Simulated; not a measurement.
# The CdS/CdSe superlattice along [001]: levels across the interface, part 2 of 3

Wanted: how the levels line up in the CdS/CdSe superlattice along [001]. Spin–orbit coupling is left out of the bands throughout.

DFT, LDA, plane-wave PAW, scalar-relativistic; PAW set soft_1.

So far: The starting structure; Relaxing the atoms.

**3. Layer-resolved bands, DOS and potential**

The main run: states along the in-plane path, weighed by the side they lie on, with the projected DOS and the planar potential.

Contents of input.yaml:

```yaml
crystal:
  lattice:
    - [4.3420191692, 0.0, 0.0]
    - [0.0, 4.3420191692, 0.0]
    - [0.0, 0.0, 21.8593063527]
  atoms:
    - { symbol: Cd, position: [0.0, 0.0, 0.0017344747] }
    - { symbol: S, position: [0.5, 0.0, 0.0605704344] }
    - { symbol: Cd, position: [0.5, 0.5, 0.1191107459] }
    - { symbol: S, position: [0.0, 0.5, 0.1775811338] }
    - { symbol: Cd, position: [0.0, 0.0, 0.2361232189] }
    - { symbol: S, position: [0.5, 0.0, 0.294665304] }
    - { symbol: Cd, position: [0.5, 0.5, 0.3531356919] }
    - { symbol: S, position: [0.0, 0.5, 0.4116760033] }
    - { symbol: Cd, position: [0.0, 0.0, 0.4705119631] }
    - { symbol: Se, position: [0.5, 0.0, 0.5368066526] }
    - { symbol: Cd, position: [0.5, 0.5, 0.6032328942] }
    - { symbol: Se, position: [0.0, 0.5, 0.6697143491] }
    - { symbol: Cd, position: [0.0, 0.0, 0.7361232189] }
    - { symbol: Se, position: [0.5, 0.0, 0.8025320886] }
    - { symbol: Cd, position: [0.5, 0.5, 0.8690135435] }
    - { symbol: Se, position: [0.0, 0.5, 0.9354397852] }
kpoints:
  mp_grid: { grid: [6, 6, 2] }
scf:
  occupations: { method: fermi_dirac, width: 0.02 }
  n_extra_bands: 21
hamiltonian:
  xc: lda
  pseudopotentials: { kind: paw, paw: { folder: soft_1 }, xc_functional: pbe }
output:
  forces: true
  stress: true
  write_potential: true
  volumetric_format: []
  dos:
    projected: true
    de: 0.05
    e_range: [-30, 12]
    nscf_kmesh: { grid: [10, 10, 2] }
    method: { smearing: { sigma: 0.1, scheme: gaussian } }
  eigenstates:
    kpoints:
      - [0.5, 0.5, 0.0]
      - [0.46428571, 0.46428571, 0.0]
      - [0.42857143, 0.42857143, 0.0]
      - [0.39285714, 0.39285714, 0.0]
      - [0.35714286, 0.35714286, 0.0]
      - [0.32142857, 0.32142857, 0.0]
      # [... 26 more points ...]
      - [0.5, 0.4, 0.0]
      - [0.5, 0.45, 0.0]
    e_range: [-8.0, 6.0]
    unfold:
      supercell_matrix: [[1, 0, 0], [0, 1, 0], [0, 0, 1]]
      layers: { axis: 3, edges: [0.11709, 0.29612, 0.61015, 0.79612] }
```

Launch:

```sh
dft run input.yaml --threads 4 --pin off --max-ram 11264MiB --backend cpu --events-out ev --progress --plain --runs-dir out
```

Numbers of over 12 decimals in the logs are rounded to 6 here.

What it wrote:

```text
[...]
Crystal: 16 atoms, lattice volume = 412.116 Å³
Basis set: ecut = 420 eV, 8033 PW (Γ)
Bands: 145, of which v1, the nominal top of the filled ones, is band 124 counted from 1 (123 counted from 0)
Symmetry: 8 space group operations
[...]
k-points: 20 of 72
[...]
SCF iter   1: F=—  HF=-89966.350717 eV  |F-HF|=—  |Δ(HF+E_count)|=         —  Δρ=3.99e-2  dr2=6.92e0  ethr=3.10e-3  ⟨swp⟩=6.0  Hψ=10220  notcnv=0  defer=40
[...]
SCF iter   9: F=-89963.738411 eV  HF=-89963.738411 eV  |F-HF|=2.47e-8  |Δ(HF+E_count)|=   3.58e-7  Δρ=3.99e-6  dr2=6.61e-8  ethr=4.03e-11  ⟨swp⟩=15.1  Hψ=26437  notcnv=0
SCF 1 converged in 9 iterations: F = -89963.738411 eV  dr2 = 6.61e-8
[...]
NSCF: frozen V_eff on 42 k-points
[...]
SCF converged after 9 iterations
Free energy (F): -89963.738411 eV
[...]
Internal energy: -89963.738411 eV  (E = F + TS)
E sigma→0 (E₀):  -89963.738411 eV
Entropy (-TS):   -0.000000 eV (-0.000 meV/atom)
Fermi energy:    7.572685 eV
[...]
--- Forces (eV/Å), atoms counted from 1 ---
  atom   1  Cd    -0.00000000     0.00000000    -0.02656118
  atom   2  S     -0.00000000     0.00000000    -0.00653262
  atom   3  Cd     0.00000000     0.00000000     0.00620752
  atom   4  S      0.00000000     0.00000000     0.00494542
  atom   5  Cd     0.00000000     0.00000000     0.00000000
  atom   6  S      0.00000000     0.00000000    -0.00494542
  atom   7  Cd     0.00000000     0.00000000    -0.00620752
  atom   8  S     -0.00000000     0.00000000     0.00653262
  atom   9  Cd    -0.00000000     0.00000000     0.02656118
  atom  10  Se    -0.00000000     0.00000000     0.00881158
  atom  11  Cd    -0.00000000     0.00000000    -0.00906181
  atom  12  Se    -0.00000000     0.00000000    -0.00642481
  atom  13  Cd    -0.00000000     0.00000000     0.00000000
  atom  14  Se    -0.00000000     0.00000000     0.00642481
  atom  15  Cd    -0.00000000     0.00000000     0.00906181
  atom  16  Se    -0.00000000     0.00000000    -0.00881158
  max |Σ_I F_I| component: 4.16e-17 eV/Å
--- Stress (GPa, compression-positive) ---
       -1.788668       0.000000       0.000000
        0.000000      -1.788668       0.000000
        0.000000       0.000000       0.036252
  P = ⅓ Tr σ = -1.1804 GPa (-11.804 kbar)
--- Band table (eV; the first three rows and the last of 20) ---
  k-point 0: bands = [... 120 lower, 6.7467, 7.1497, 7.1497, 7.3494, 7.7960, 9.2932, 9.3011, 10.0768, ... 17 higher]
  k-point 1: bands = [... 120 lower, 6.8710, 6.8710, 7.1266, 7.1266, 8.3856, 8.5132, 10.0445, 10.0813, ... 17 higher]
  k-point 2: bands = [... 120 lower, 6.9477, 6.9863, 7.0534, 7.0625, 8.9186, 9.4093, 9.4213, 10.3098, ... 17 higher]
  k-point 19: bands = [... 120 lower, 5.4167, 5.4269, 5.4458, 5.4593, 10.5578, 10.5578, 10.7710, 10.7710, ... 17 higher]
```

The job ended after 4.3 min (4 threads of Intel Xeon at 2.50GHz (Skylake/Cascade Lake), shared host; peak memory 2.5 GiB; 17 min of CPU time).

The column dr2 measures how far the density is from self-consistency, as an energy; F and HF (Harris–Foulkes) agree once it is small.

This step gave:

```
free energy                                    : -89963.7384 eV
pressure                                       : -1.180 GPa
gap on the k-mesh                              : 0.4466 eV
zero of energy                                 : valence-band maximum
share of occupied states in no projected shell : 0.0112 of the occupied states in the window
```

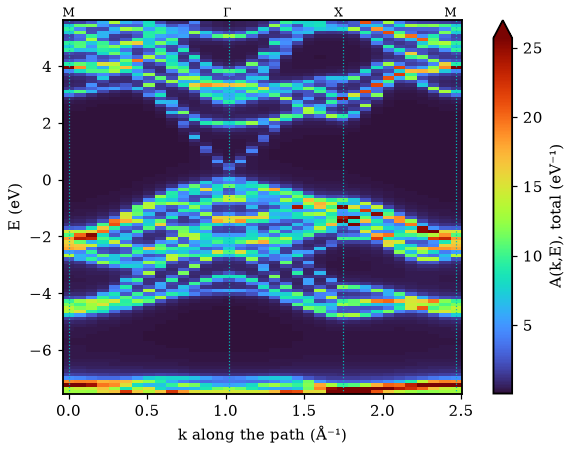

A(k,E), total over k along the path and E. Zero: valence-band maximum.

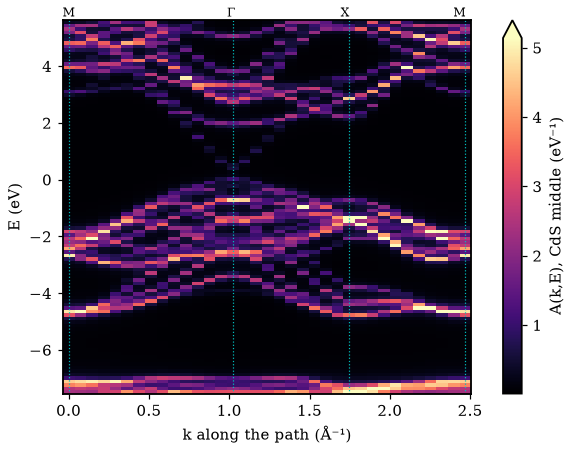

A(k,E), CdS middle over k along the path and E. Zero: valence-band maximum.

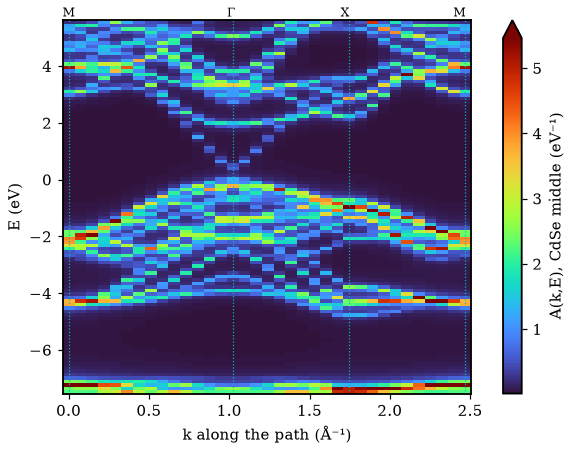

A(k,E), CdSe middle over k along the path and E. Zero: valence-band maximum.

Peaks of A(k,E) at the labelled points: for each region the eleven nearest the zero at most, each over 6 % of that point's highest, less those above the energy where the solved bands run out; weight and spread sum the levels within three half widths or 0.3 eV, so near peaks share levels. Peaks of the spectral function, the first 40 of 99 rows:

| point | weight on | E (eV) | A (1/eV) | weight near the peak | rms spread of levels (eV) |
| --- | --- | --- | --- | --- | --- |
| M | total | -4.5 | 15.08 | 8 | 0.154 |
| M | total | -4.34 | 17.12 | 5 | 0.083 |
| M | total | -2.68 | 13.98 | 4 | 0.126 |
| M | total | -2.38 | 22.39 | 12 | 0.191 |
| M | total | -2.26 | 20.02 | 12 | 0.148 |
| M | total | -2.12 | 30 | 12 | 0.174 |
| M | total | -2 | 18.27 | 10 | 0.146 |
| M | total | -1.82 | 14.56 | 4 | 0.087 |
| M | total | 3.06 | 12.65 | 2 | 0 |
| M | total | 3.98 | 31.05 | 6 | 0.026 |
| M | total | 4.6 | 13.32 | 4 | 0.087 |
| M | CdS middle | -4.7 | 7.269 | 1.518 | 0.06 |
| M | CdS middle | -2.68 | 5.082 | 1.274 | 0.123 |
| M | CdS middle | -2.42 | 4.766 | 2.433 | 0.211 |
| M | CdS middle | -2.12 | 4.435 | 1.781 | 0.192 |
| M | CdS middle | -2 | 2.191 | 1.393 | 0.151 |
| M | CdS middle | -1.82 | 2.912 | 0.622 | 0.081 |
| M | CdS middle | 3.06 | 1.513 | 0.238 | 0 |
| M | CdS middle | 4 | 5.423 | 0.912 | 0.018 |
| M | CdS middle | 4.6 | 1.18 | 0.911 | 0.061 |
| M | CdS middle | 4.78 | 4.78 | 0.911 | 0.061 |
| M | CdS middle | 5.24 | 3.297 | 0.958 | 0.069 |
| M | CdSe middle | -4.34 | 7.514 | 1.386 | 0.035 |
| M | CdSe middle | -2.68 | 0.585 | 0.291 | 0.101 |
| M | CdSe middle | -2.42 | 2.353 | 1.998 | 0.126 |
| M | CdSe middle | -2.26 | 6.077 | 2.443 | 0.129 |
| M | CdSe middle | -2.12 | 6.481 | 2.519 | 0.146 |
| M | CdSe middle | -2 | 4.331 | 2.45 | 0.142 |
| M | CdSe middle | -1.82 | 2.39 | 0.812 | 0.084 |
| M | CdSe middle | 3.06 | 3.104 | 0.492 | 0 |
| M | CdSe middle | 4 | 7.748 | 1.323 | 0.019 |
| M | CdSe middle | 4.6 | 1.654 | 0.465 | 0.088 |
| M | CdSe middle | 4.76 | 1.544 | 0.465 | 0.088 |
| Γ | total | -2.24 | 14.12 | 6 | 0.196 |
| Γ | total | -2.02 | 13.9 | 4 | 0.113 |
| Γ | total | -1.48 | 16.64 | 6 | 0.078 |
| Γ | total | -1.4 | 18.38 | 6 | 0.078 |
| Γ | total | -1.3 | 16.75 | 6 | 0.078 |
| Γ | total | -0.74 | 14.7 | 4 | 0.065 |
| Γ | total | -0.6 | 14.54 | 4 | 0.065 |

The DOS has structure finer than the step of the table below, so its rows give means over 2 eV, whole bins alone (the curve runs from -14.6 to 5.85 eV). Peaks (eV: height): total -12.4: 38.5, -7.7: 141, -1.5: 17.8; Cd 4d -7.7: 139; S 3p -8.0: 4.04, -4.4: 5.48, -2.6: 6.46, -1.5: 7.89; Se 4p -7.9: 3.34, -4.3: 6.55, -1.1: 7.91, 3.4: 1.41; Se 4s -12.4: 20.9.

* holds the states left over by the projection beside any projected weight of its own. The DOS by E, zero at the valence-band maximum; means over each step; 7 of 8 lines; values in states/eV/cell:

| E (eV) | total | Cd 4d | S 3p | Se 4p | Se 4s | S 3s | Cd 5s |
| --- | --- | --- | --- | --- | --- | --- | --- |
| -12 | 8.00 | 0.592 | 0.00510 | 0.00524 | 3.42 | 3.28 | 0.666 |
| -10 | 0 | 0 | 0 | 0 | 0 | 0 | 0 |
| -8 | 39.7 | 37.8 | 0.697 | 0.559 | 0.188 | 0.213 | 0.198 |
| -6 | 0.323 | 0.284 | 0.00159 | 9.0e-4 | 0.00605 | 0.0269 | 0.00293 |
| -4 | 7.04 | 0.326 | 2.29 | 2.10 | 0.115 | 0.143 | 1.97 |
| -2 | 13.6 | 0.717 | 6.11 | 5.66 | 0.0674 | 0.0724 | 0.352 |
| 0 | 3.39 | 0.212 | 1.17 | 1.86 | 0.00535 | 0.00777 | 0.0298 |
| 2 | 2.20 | 0.00868 | 0.256 | 0.280 | 0.0898 | 0.118 | 1.07 |
| 4 | 8.63 | 0.0243 | 0.807 | 0.871 | 0.0834 | 0.106 | 2.70 |

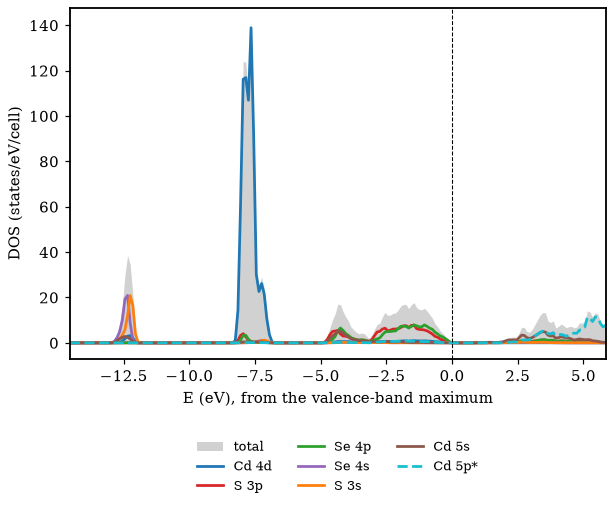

DOS against E.

This run's widths, added to any smearing of the DOS itself: Gaussian 0.15 eV, Lorentzian 0.2 eV plus 0.05 an eV of depth. Table of intensity by binding energy, zero at the valence-band maximum; values in % of the maximum within 13 eV:

| binding energy (eV) | 21.2 eV | 150 eV | 1486.7 eV | 5950 eV | 8047.8 eV |
| --- | --- | --- | --- | --- | --- |
| -1 | 2.03 | 2.09 | 0.293 | 0.438 | 0.517 |
| 0 | 11.0 | 9.49 | 0.914 | 1.51 | 1.77 |
| 1 | 87.6 | 79.7 | 5.76 | 9.95 | 11.8 |
| 2 | 87.8 | 92.9 | 5.84 | 10.4 | 12.7 |
| 3 | 32.5 | 44.2 | 2.95 | 5.87 | 7.72 |
| 4 | 43.2 | 49.9 | 4.62 | 11.8 | 16.7 |
| 5 | 10.9 | 15.4 | 2.45 | 4.02 | 5.13 |
| 6 | 6.01 | 6.86 | 4.52 | 5.01 | 5.34 |
| 7 | 27.8 | 30.6 | 29.0 | 30.7 | 31.8 |
| 8 | 83.0 | 74.4 | 80.1 | 79.9 | 79.8 |
| 9 | 8.32 | 9.27 | 7.99 | 8.52 | 8.88 |
| 10 | 2.66 | 5.84 | 2.73 | 3.78 | 4.49 |
| 11 | 1.34 | 11.2 | 2.12 | 5.06 | 7.04 |
| 12 | - | 69.9 | 7.30 | 26.9 | 40.0 |
| 13 | - | 35.4 | 4.01 | 16.2 | 24.6 |
| 14 | - | 7.09 | 0.991 | 3.23 | 4.77 |

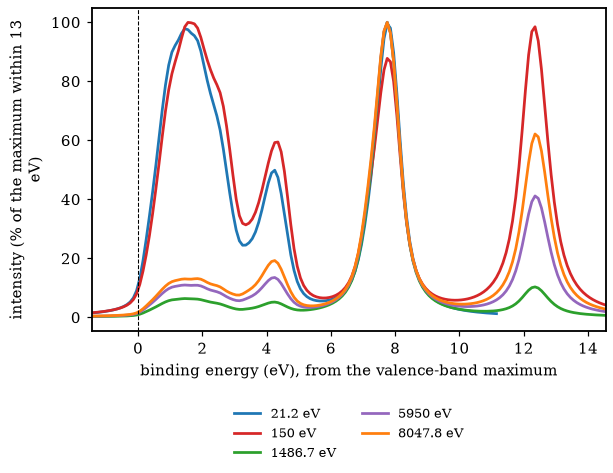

Intensity, plotted against binding energy.

Maxima picked by a test of local sharpness, so broad peaks and shoulders can be missing; peaks within 0.45 eV of a curve's cut are left out. Valence peaks, by row:

| photon energy (eV) | binding energy (eV) | height (% of the maximum within 13 eV) | main shell | its share (%) |
| --- | --- | --- | --- | --- |
| 21.2 | 7.777 | 100 | Cd 4d | 85.32 |
| 21.2 | 4.227 | 50.01 | Se 4p | 65.45 |
| 21.2 | 1.477 | 97.97 | Se 4p | 64.83 |
| 150 | 12.33 | 98.89 | S 3s | 59.58 |
| 150 | 7.777 | 88.13 | Cd 4d | 77.09 |
| 150 | 4.327 | 59.78 | S 3p | 65.82 |
| 150 | 1.577 | 100 | S 3p | 78.58 |
| 1487 | 12.33 | 10.32 | Se 4s | 41.44 |
| 1487 | 7.727 | 100 | Cd 4d | 98.93 |
| 1487 | 4.227 | 5.178 | Se 4p | 34.32 |
| 5950 | 12.38 | 41.27 | Se 4s | 61.62 |
| 5950 | 7.727 | 100 | Cd 4d | 96.64 |
| 5950 | 4.227 | 13.55 | Cd 5s | 47.72 |
| 8048 | 12.38 | 62.41 | Se 4s | 65 |
| 8048 | 7.727 | 100 | Cd 4d | 95.17 |
| 8048 | 4.227 | 19.29 | Cd 5s | 56.2 |

The planar mean, electrostatic potential oscillates, so the rows of the table below give means over windows of 2 Å about each position, cut where the curve ends. Its maxima inside the range that stand out by 2 % of the span (Å: eV): 0.4: -1.44, 2.2: -1.44, 3.1: -1.45, 4.8: -1.46, 5.5: -1.45, 7.3: -1.44, 8.2: -1.44, 9.9: -1.45, 11.8: 0.730, 14.6: 0.718, 17.5: 0.727, 20.4: 0.750. Its minima: 1.6: -2.26, 2.6: -1.74, 3.5: -2.27, 5.1: -1.73, 6.1: -2.27, 7.7: -1.74, 8.6: -2.26, 10.2: -1.70, 13.1: -1.65, 16.0: -1.66, 18.9: -1.67.

From the valence-band maximum. Planar mean, electrostatic potential against z; means over each step:

| z (Å) | planar mean, electrostatic potential (eV) |
| --- | --- |
| 0 | -1.74 |
| 2 | -1.88 |
| 4 | -1.95 |
| 6 | -1.96 |
| 8 | -1.79 |
| 10 | -1.65 |
| 12 | -0.338 |
| 14 | -0.540 |
| 16 | -1.09 |
| 18 | -0.423 |
| 20 | -0.410 |

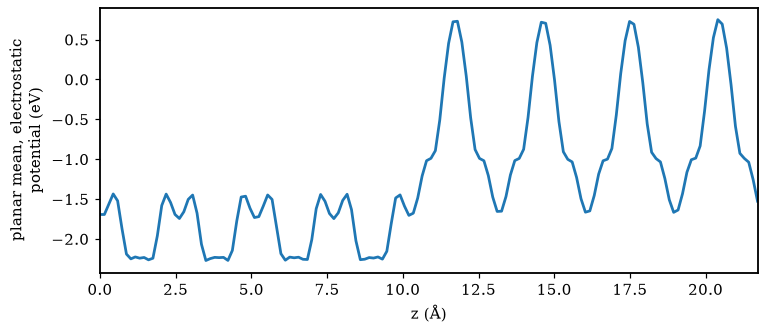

Planar mean, electrostatic potential against z.

The intensity has structure finer than the step of the table below, so its rows give means over 1 eV, whole bins alone (the curve runs from -14.6 to 1.45 eV). Peaks (eV: height): S K-beta -1.7: 99.9; S K-beta, E along x -4.4: 51.4, -1.8: 99.9; S K-beta, E along y -4.4: 51.4, -1.8: 99.9; S K-beta, E along z -1.5: 101; S L2,3 -12.3: 99.8.

Shapes are the site's partial DOS without matrix elements, which overweights lines from ligand s bands. Intensity against emission energy less the core level's binding energy, zero at the valence-band maximum; means over each step; 7 of 10 lines; values in % of the unpolarised maximum:

| emission energy less the core level's binding energy (eV) | S K-beta | S K-beta, E along x | S K-beta, E along y | S K-beta, E along z | S L2,3 | Se K-beta valence | Se K-beta valence, E along x |
| --- | --- | --- | --- | --- | --- | --- | --- |
| -14 | 0.415 | 0.428 | 0.428 | 0.390 | 4.93 | 1.97 | 1.98 |
| -13 | 0.560 | 0.576 | 0.576 | 0.526 | 31.3 | 2.45 | 2.46 |
| -12 | 0.743 | 0.771 | 0.771 | 0.689 | 65.6 | 3.11 | 3.14 |
| -11 | 0.989 | 1.04 | 1.04 | 0.888 | 9.26 | 4.14 | 4.19 |
| -10 | 1.65 | 1.76 | 1.76 | 1.43 | 2.74 | 5.97 | 6.06 |
| -9 | 4.32 | 4.73 | 4.73 | 3.49 | 1.49 | 9.49 | 9.65 |
| -8 | 13.2 | 14.3 | 14.3 | 10.9 | 2.63 | 14.1 | 14.4 |
| -7 | 7.26 | 7.63 | 7.63 | 6.52 | 6.36 | 16.2 | 16.5 |
| -6 | 6.51 | 7.00 | 7.00 | 5.54 | 0.927 | 21.1 | 21.4 |
| -5 | 23.2 | 26.0 | 26.0 | 17.6 | 1.06 | 35.5 | 36.2 |
| -4 | 42.6 | 45.1 | 45.1 | 37.4 | 3.41 | 54.5 | 55.3 |
| -3 | 56.3 | 56.0 | 56.0 | 57.1 | 2.45 | 72.7 | 72.8 |
| -2 | 93.9 | 93.7 | 93.7 | 94.5 | 1.51 | 95.0 | 94.5 |
| -1 | 74.8 | 68.5 | 68.5 | 87.6 | 0.711 | 90.4 | 89.2 |
| 0 | 20.5 | 17.1 | 17.1 | 27.2 | 0.195 | 54.9 | 53.7 |

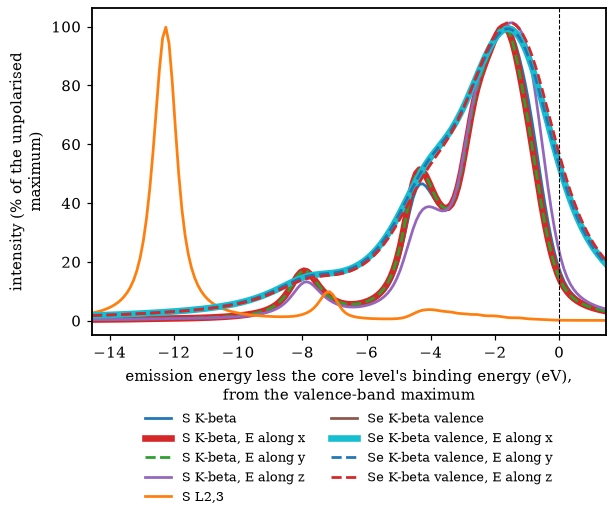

Intensity against emission energy less the core level's binding energy.

Window up to 5.8 eV. Shell moments, by row:

| element | shell | occupied states an atom | centre of occupied part (eV) | rms width of occupied part (eV) | centre up to the window's top (eV) | rms width up to the window's top (eV) |
| --- | --- | --- | --- | --- | --- | --- |
| Cd | 5s | 0.8037 | -5.845 | 3.582 | -0.5124 | 5.3 |
| Cd | 5p* | 0.2152 | -2.408 | 1.809 | 4.058 | 2.273 |
| Cd | 4d | 9.976 | -7.611 | 1.166 | -7.598 | 1.227 |
| S | 3s | 1.87 | -11.42 | 2.412 | -10.58 | 4.12 |
| S | 3p | 5.139 | -2.698 | 1.832 | -1.978 | 2.703 |
| Se | 4s | 1.9 | -11.72 | 2.256 | -11.06 | 3.766 |
| Se | 4p | 5.088 | -2.403 | 1.776 | -1.674 | 2.627 |

Shapes are the site's partial DOS without matrix elements, which overweights lines from ligand s bands. Emission peaks, by row:

| line | energy (eV) | height (%) |
| --- | --- | --- |
| S K-beta | -7.927 | 15.74 |
| S K-beta | -4.277 | 46.66 |
| S K-beta | -1.677 | 100 |
| S K-beta, E along x | -7.927 | 17.03 |
| S K-beta, E along x | -4.327 | 51.45 |
| S K-beta, E along x | -1.727 | 100 |
| S K-beta, E along y | -7.927 | 17.03 |
| S K-beta, E along y | -4.327 | 51.45 |
| S K-beta, E along y | -1.727 | 100 |
| S K-beta, E along z | -7.877 | 13.25 |
| S K-beta, E along z | -4.077 | 38.8 |
| S K-beta, E along z | -1.477 | 101.4 |
| S L2,3 | -12.28 | 100 |
| S L2,3 | -7.177 | 9.936 |
| Se K-beta valence | -1.577 | 100 |
| Se K-beta valence, E along x | -1.577 | 99.31 |
| Se K-beta valence, E along y | -1.577 | 99.31 |
| Se K-beta valence, E along z | -1.527 | 101.4 |
| Se L3-N1 | -12.43 | 100 |
| Se L3-N1 | -7.327 | 9.216 |

The broadened DOS, unweighted empty DOS by E, zero at the valence-band maximum; read off at these points:

| E (eV) | broadened DOS, unweighted empty DOS (states/eV/cell) |
| --- | --- |
| -0.250 | 1.6e-4 |
| 0.000 | 0.00270 |
| 0.250 | 0.0123 |
| 0.500 | 0.0228 |
| 0.750 | 0.0545 |
| 1.000 | 0.164 |
| 1.250 | 0.304 |
| 1.500 | 0.421 |
| 1.750 | 0.706 |
| 2.000 | 1.48 |
| 2.250 | 2.52 |
| 2.500 | 4.04 |
| 2.750 | 5.47 |
| 3.000 | 6.84 |
| 3.250 | 9.54 |
| 3.448 | 11.0 |
| 3.500 | 11.0 |
| 3.750 | 9.65 |
| 4.000 | 8.08 |
| 4.250 | 7.42 |
| 4.500 | 7.26 |
| 4.750 | 7.98 |
| 5.000 | 10.0 |

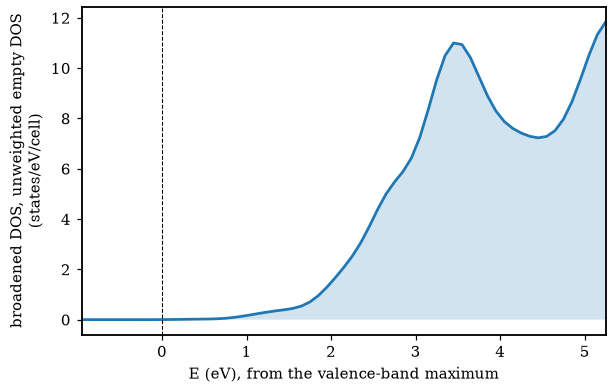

Broadened DOS, unweighted empty DOS against E.

The spectra weight each projected shell by its atomic cross section (Dirac–Hartree–Slater) and angular factor, for linear light with the analyser at 10° from the polarisation. Broadening, on top of any smearing of the DOS itself: a Gaussian of 0.15 eV and a Lorentzian of 0.2 eV plus 0.05 times the binding energy (full widths), Fermi edge at 20 K. Curves are cut 10 eV under the photon energy, above any shell that the free atom's threshold puts out of reach, or at the lower edge of the window: 11.2 eV at 21.2 eV, 14.6 eV at 150 eV, 14.6 eV at 1486.7 eV, 14.6 eV at 5950 eV and 14.6 eV at 8047.8 eV. A star in tables and legends marks shells that hold the states left over by the projection (1.1 % of the filled ones), a stand-in for orbitals that the files don't project on. Dipole terms alone, which is rough above 3 keV; no background, satellites or final-state effects.

[end of part 2 of 3]

[Logs are printed without paths, hosts, clocks, repeated set-up lines and the standing remarks that a program may print on its own settings, such as how far it seeks lower states.]

[Hosts, paths, dates, database ids (printed as entryN), source tags and the programs' standing remarks are cut or masked in the printed files.]

[Maps of the electrostatic potential energy from the program leave out the sawtooth potential of an applied field or a dipole correction, so their vacuum need not be flat; work functions include it.]
